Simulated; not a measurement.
## Single-point calculation of KTlCl3

- system: KTlCl3 (10 atoms in the cell)
- method: DFT PBEsol, scalar-relativistic, plane waves, PAW, no spin polarisation

The structure derives from a Materials Project entry. Figures and captions count atoms from 1; the log counts them from 0 in places.

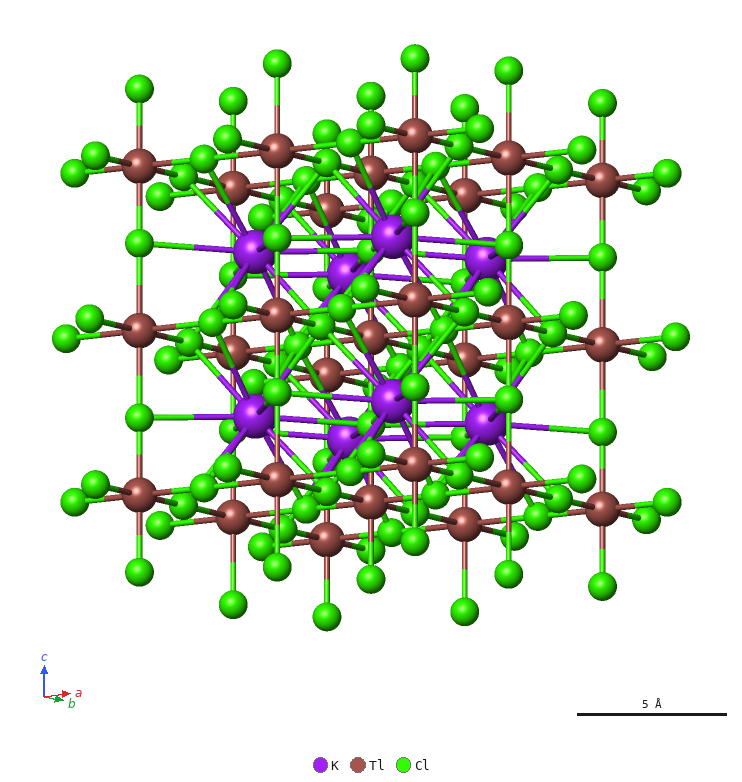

**Figure 1.** The input geometry (ball-and-stick view of the cell 4 times as large as that of the calculation, set on its symmetry axes, seen at an oblique angle; bonded neighbours outside the cell are drawn too).

Input:
```yaml
crystal:
  lattice:
    - [0.0, 5.608821, 5.608821]
    - [5.608821, 0.0, 5.608821]
    - [5.608821, 5.608821, 0.0]
  atoms:
    - { symbol: K, position: [0.75, 0.75, 0.75] }
    - { symbol: K, position: [0.25, 0.25, 0.25] }
    - { symbol: Tl, position: [0.5, 0.5, 0.5] }
    - { symbol: Tl, position: [0.0, 0.0, 0.0] }
    - { symbol: Cl, position: [0.765387, 0.234613, 0.234613] }
    - { symbol: Cl, position: [0.234613, 0.234613, 0.765387] }
    - { symbol: Cl, position: [0.234613, 0.765387, 0.765387] }
    - { symbol: Cl, position: [0.234613, 0.765387, 0.234613] }
    - { symbol: Cl, position: [0.765387, 0.234613, 0.765387] }
    - { symbol: Cl, position: [0.765387, 0.765387, 0.234613] }
basis:
  ecutwfc: 420
  fft_grid_basis: typed
kpoints:
  mp_grid: { grid: [4, 4, 4] }
hamiltonian:
  xc: pbesol
  pseudopotentials: { kind: paw }
scf:
  occupations: { method: gaussian, width: 0.05 }
output:
  forces: true
  stress: true
  eigenvalues: true
  bader: true
  write_density: true
  volumetric_format: npy
  elf: true
```

Run as:
```bash
dft run input.yaml --threads 2 --pin off --max-ram 4096MiB --backend cpu --events-out ev --progress --plain --runs-dir out
```

What the program printed:
```
Engine: dft, aarch64-unknown-linux-gnu
Pseudopotentials: kind: paw
Pseudopotential: K, paw, valence charge 9, recommended cutoff 420 eV (normal), K.paw
Pseudopotential: Tl, paw, valence charge 13, recommended cutoff 420 eV (normal), Tl.paw
Pseudopotential: Cl, paw, valence charge 7, recommended cutoff 420 eV (normal), Cl.paw
Functional definition: PBEsol
  exchange = pbesol_x
  correlation = pbesol_c
Crystal: 10 atoms, lattice volume = 352.894 Å³
Basis set: ecut = 420 eV, 6855 PW (Γ), exchange–correlation on 108×108×108 points (8 copies of the dense FFT grid, shifted against one another)
Bands: 53, of which v1, the nominal top of the filled ones, is band 43 counted from 1 (42 counted from 0)
Symmetry: 48 space group operations
Space group: Fm-3m (ITA 225), of the structure as read, at distance tolerance 7.1e-5 Å
k-points: 8 of 64
Non-local potential: K, projectors of the file, l = 0: 3, l = 1: 2, l = 2: 2
Non-local potential: Tl, projectors of the file, l = 0: 2, l = 1: 2, l = 2: 2, l = 3: 1
Non-local potential: Cl, projectors of the file, l = 0: 2, l = 1: 2, l = 2: 2
PAW form: soft (Blöchl's): semilocal exchange-correlation on the pseudo side does not see the compensation charge
PAW frozen core: K, regenerated for the run's functional, and the local potential with it (the file was generated under x = pbe(κ = 0.804, μ = 0.2195149727645171), c = pbe(β = 0.06672455060314922))
PAW frozen core: Tl, regenerated for the run's functional, and the local potential with it (the file was generated under x = pbe(κ = 0.804, μ = 0.2195149727645171), c = pbe(β = 0.06672455060314922))
PAW frozen core: Cl, regenerated for the run's functional, and the local potential with it (the file was generated under x = pbe(κ = 0.804, μ = 0.2195149727645171), c = pbe(β = 0.06672455060314922))
PAW one-centre angular grid: K, 110 points (default); XC on 64 Gauss nodes
PAW one-centre angular grid: Tl, 590 points (default); XC on 64 Gauss nodes
PAW one-centre angular grid: Cl, 110 points (default); XC on 64 Gauss nodes
Initial density: superposition of atomic densities (neutral atoms: chi_scale 0, normalization atom), corrected by the library's trained network
Initial wavefunctions: pseudopotential atomic-orbital guess
Functional: x = pbesol(κ = 0.804, μ = 0.12345679012345678), c = pbesol(β = 0.046)
SCF iter   1: F=—  HF=-32000.241630 eV  |F-HF|=—  |Δ(HF+E_count)|=         —  Δρ=3.07e-3  dr2=5.91e-2  ethr=1.77e-3  ⟨swp⟩=7.0  Hψ=1765  notcnv=0  defer=15
preconditioner: auto → Resta (q_TF=auto, 2.156 Å⁻¹)  ε∞=3.0  [insulator: Δε(μ)=0.798 eV  Ē_g=12.714 eV  σ=0.050 eV  W_gap=1.00  n_scr=58 (ndim 8)  ℏωp=17.9 eV  f_vac=0.177  D(μ)=0.00/eV (n_scr^D=0)  ε∞_Penn≈3.0]
SCF iter   2: F=—  HF=-32000.226391 eV  |F-HF|=—  |Δ(HF+E_count)|=   1.52e-2  Δρ=1.14e-3  dr2=5.43e-3  ethr=6.88e-5  ⟨swp⟩=2.2  Hψ=655  notcnv=0  defer=26
SCF iter   3: F=—  HF=-32000.225067 eV  |F-HF|=—  |Δ(HF+E_count)|=   1.32e-3  Δρ=3.51e-4  dr2=4.88e-4  ethr=6.32e-6  ⟨swp⟩=2.6  Hψ=663  notcnv=0  defer=26
SCF iter   4: F=—  HF=-32000.225049 eV  |F-HF|=—  |Δ(HF+E_count)|=   1.72e-5  Δρ=6.15e-5  dr2=2.46e-5  ethr=5.67e-7  ⟨swp⟩=2.1  Hψ=570  notcnv=0  defer=26
SCF iter   5: F=—  HF=-32000.224965 eV  |F-HF|=—  |Δ(HF+E_count)|=   8.49e-5  Δρ=2.05e-5  dr2=2.34e-6  ethr=2.86e-8  ⟨swp⟩=2.0  Hψ=617  notcnv=0  defer=26
SCF iter   6: F=—  HF=-32000.224966 eV  |F-HF|=—  |Δ(HF+E_count)|=   1.17e-6  Δρ=5.76e-6  dr2=1.81e-7  ethr=2.73e-9  ⟨swp⟩=2.0  Hψ=593  notcnv=0  defer=26
SCF iter   7: F=-32000.224966 eV  HF=-32000.224966 eV  |F-HF|=1.12e-8  |Δ(HF+E_count)|=   7.45e-8  Δρ=1.65e-6  dr2=1.43e-8  ethr=1.16e-10  ⟨swp⟩=16.0  Hψ=2236  notcnv=0
SCF 1 converged in 7 iterations: F = -32000.224966 eV  dr2 = 1.43e-8
  greatest PAW one-centre occupation: 0.986 electrons in one spin orbital (limit 2), on the K atom at site 1 (counted from 0), in its partial waves of l = 0
SCF converged after 7 iterations
Free energy (F): -32000.224966 eV
Harris-Foulkes:  -32000.224966 eV  (|F-HF|=1.12e-8)
Internal energy: -32000.224966 eV  (E = F + TS)
E sigma→0 (E₀):  -32000.224966 eV
Fermi energy:    2.334198 eV
--- Per-component energies (eV) ---
  E_band       = -568.656633
  E_kinetic    = 2136.753462
  E_local      = -5854.638763  (includes V_loc(G=0)·N_el)
  E_nonlocal   = 840.987812
  E_hartree    = 2119.346074
  E_xc         = -1353.683689
  E_vxc        = -1331.201559  (∫ρ·V_xc dr)
  E_paw        = -25415.459787  (= ΣΔE_a)
  E_vpaw       = -599.252510  (= ΣTr[D̂ρ^β])
  E_aug_tail   = 0.000626  (compensation charges beyond the density's cutoff)
  E_ewald      = -4474.293593
  E_core_change = 0.762893  (= ΣΔE_core)
  E_smearing   = -0.000000  (= −TS)
  E_closure    = -0.000000  (closes the sum)
  Σ components = -32000.224966   (vs F -32000.224966, Δ=0.00e0)
--- Forces (eV/Å), atoms counted from 1 ---
  atom   1  K     -0.00000000    -0.00000000     0.00000000
  atom   2  K     -0.00000000    -0.00000000    -0.00000000
  atom   3  Tl     0.00000000    -0.00000000     0.00000000
  atom   4  Tl     0.00000000    -0.00000000     0.00000000
  atom   5  Cl    -0.08613775     0.00000000     0.00000000
  atom   6  Cl    -0.00000000    -0.00000000    -0.08613775
  atom   7  Cl     0.08613775    -0.00000000     0.00000000
  atom   8  Cl    -0.00000000    -0.08613775     0.00000000
  atom   9  Cl     0.00000000     0.08613775     0.00000000
  atom  10  Cl    -0.00000000     0.00000000     0.08613775
  max |Σ_I F_I| component: 5.55e-17 eV/Å
--- Stress (GPa, compression-positive) ---
       -1.271566      -0.000000      -0.000000
       -0.000000      -1.271566       0.000000
        0.000000      -0.000000      -1.271566
  P = ⅓ Tr σ = -1.2716 GPa (-12.716 kbar)
--- Band table (eV; the first three rows and the last of 8) ---
  k-point 0: bands = ["-27.7301", "-27.7299", "-12.3333", "-12.0015", "-12.0015", "-11.8996", "-11.8996", "-11.8996", "-11.2429", "-11.2429", "-11.2429", "-11.2391", "-11.2391", "-11.2391", "-8.5596", "-8.5596", "-8.5596", "-8.5276", "-8.5276", "-7.7593", "-7.7593", "-7.7593", "-7.6995", "-7.6995", "-4.7452", "-1.6417", "-1.6417", "-1.6417", "-1.3657", "-0.4744", "-0.4744", "-0.4744", "0.2347", "0.2347", "0.2347", "0.2768", "0.2768", "0.2768", "0.5205", "0.5205", "0.6843", "0.6843", "0.6843", "4.4968", "5.5239", "5.8854", "5.8854", "5.8854", "6.9003", "7.8026", "7.8026", "8.6811", "8.6811"]
  k-point 1: bands = ["-27.7301", "-27.7299", "-12.3027", "-12.0024", "-12.0024", "-11.9452", "-11.9016", "-11.9016", "-11.2409", "-11.2409", "-11.2382", "-11.2382", "-11.2367", "-11.2358", "-8.5596", "-8.5595", "-8.5595", "-8.5014", "-8.5014", "-7.7593", "-7.7593", "-7.7593", "-7.7378", "-7.7378", "-4.5302", "-2.6453", "-1.4334", "-1.4334", "-0.5857", "-0.4623", "-0.4116", "-0.4116", "0.1367", "0.1367", "0.2102", "0.2102", "0.2840", "0.3055", "0.3055", "0.5314", "0.6130", "0.6130", "0.6262", "3.6105", "5.8735", "6.4183", "6.4183", "6.6694", "7.1319", "8.0117", "8.0117", "8.7354", "8.8014"]
  k-point 2: bands = ["-27.7300", "-27.7300", "-12.2628", "-12.0033", "-12.0033", "-11.9997", "-11.9035", "-11.9035", "-11.2389", "-11.2389", "-11.2374", "-11.2374", "-11.2325", "-11.2310", "-8.5596", "-8.5595", "-8.5595", "-8.4726", "-8.4726", "-7.7786", "-7.7786", "-7.7594", "-7.7593", "-7.7593", "-4.1611", "-3.3320", "-1.1009", "-1.1009", "-0.4564", "-0.4251", "-0.4087", "-0.4087", "-0.1105", "-0.1105", "-0.0239", "-0.0239", "0.3567", "0.3567", "0.3606", "0.5409", "0.5447", "0.5447", "1.1516", "2.7552", "6.5115", "6.7799", "7.2061", "7.2061", "8.0294", "8.2404", "8.2554", "8.2554", "8.7300"]
  k-point 7: bands = ["-27.7300", "-27.7300", "-12.2617", "-12.0720", "-12.0017", "-11.9241", "-11.9083", "-11.9083", "-11.2382", "-11.2382", "-11.2349", "-11.2349", "-11.2311", "-11.2288", "-8.5596", "-8.5596", "-8.5593", "-8.5177", "-8.4926", "-7.7751", "-7.7593", "-7.7593", "-7.7592", "-7.7523", "-4.0142", "-3.0531", "-1.4676", "-1.4676", "-0.8023", "-0.4389", "-0.4389", "-0.1989", "-0.0817", "-0.0495", "-0.0495", "0.1789", "0.1789", "0.2508", "0.3109", "0.3228", "0.5209", "0.5209", "1.8947", "3.3136", "6.5668", "6.5668", "7.2530", "7.4527", "7.4527", "7.9088", "8.1331", "8.7384", "8.8445"]
--- Bader charges: 10 sites ---
  site symbol  charge [e]  shift [e]
     0      K      0.9283     0.0000
     1      K      0.9283     0.0000
     2     Tl      0.7428     0.0000
     3     Tl      1.2043     0.0015
     4     Cl     -0.6339     0.0002
     5     Cl     -0.6339     0.0002
     6     Cl     -0.6339     0.0002
     7     Cl     -0.6339     0.0002
     8     Cl     -0.6339     0.0002
     9     Cl     -0.6339     0.0002
  estimated error of the sums over rays = 3.7e-4 e
```

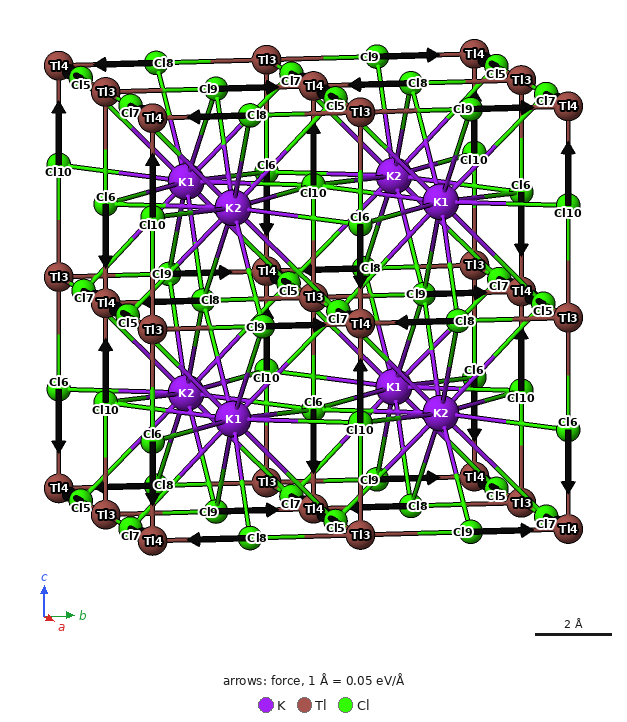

**Figure 2.** Forces on the atoms as black arrows (ball-and-stick view of the cell 4 times as large as that of the calculation, set on its symmetry axes, seen slightly off an axis; atoms are numbered from 1 in the order of the input). The largest act on all 6 Cl atoms (0.09 eV/Å). The geometry is not a stationary point of this energy.

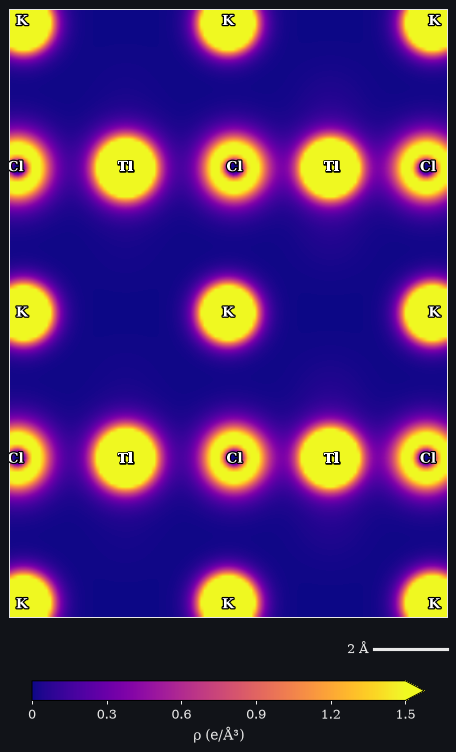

**Figure 3.** Valence pseudo-density on the (101) plane of the conventional cell. The section cuts through K, Tl and Cl sites. Tl–Cl (2.63 Å): ρ at the midpoint is about 0.36 e/Å³. K–Cl (3.97 Å): ρ at the midpoint is about 0.02 e/Å³, with its minimum of 0.01 e/Å³ about 1.8 Å from K. Tl–Cl (2.98 Å): ρ is about 0.18 e/Å³ halfway. Away from the nuclei the density in this plane falls to 0.004 e/Å³ at its lowest. In a PAW calculation such maps are meaningful between the atoms, not at the nuclei.

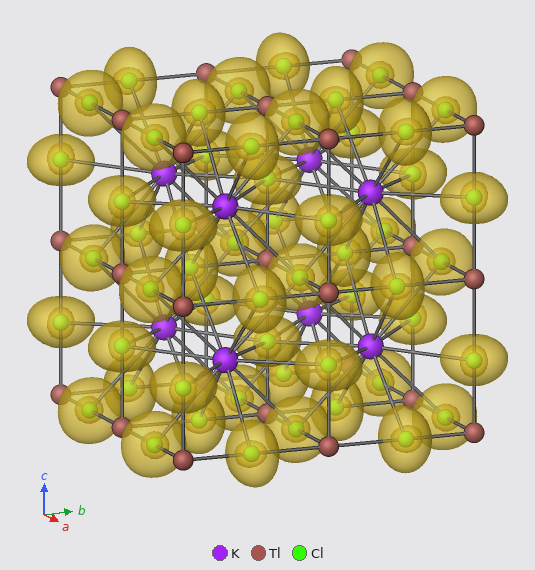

**Figure 4.** Isosurface of the ELF at 0.8 (yellow), seen slightly off an axis. Only the valence region is drawn (cores and ρ < 0.01 e/Å³ removed). Sticks mark near contacts. The outline is the cell set on symmetry axes. Values along the shortest contacts: Tl–Cl (2.63 Å): the ELF peaks at about 0.85 in the valence shell of Cl, 0.8 Å from its nucleus, and drops to about 0.20 between the two atoms.

Results in brief:

- outcome: converged
- space group (tolerance 0.01 Å): Fm-3m (225)
- electrons treated: 86
- free energy: −32000.2250 eV
- Fermi energy: 2.334 eV
- gap on the k-point mesh: 0.84 eV
- pressure: −1.27 GPa
- largest force (length of the vector): 0.086 eV/Å
- hardware: 2 threads of Arm Neoverse N1, 98 GiB of memory available, shared host
- wall time: 52 s (CPU time 1.7 min)
- peak memory: 0.63 GiB

Notes:

Spin–orbit coupling is left out, which matters for Tl.
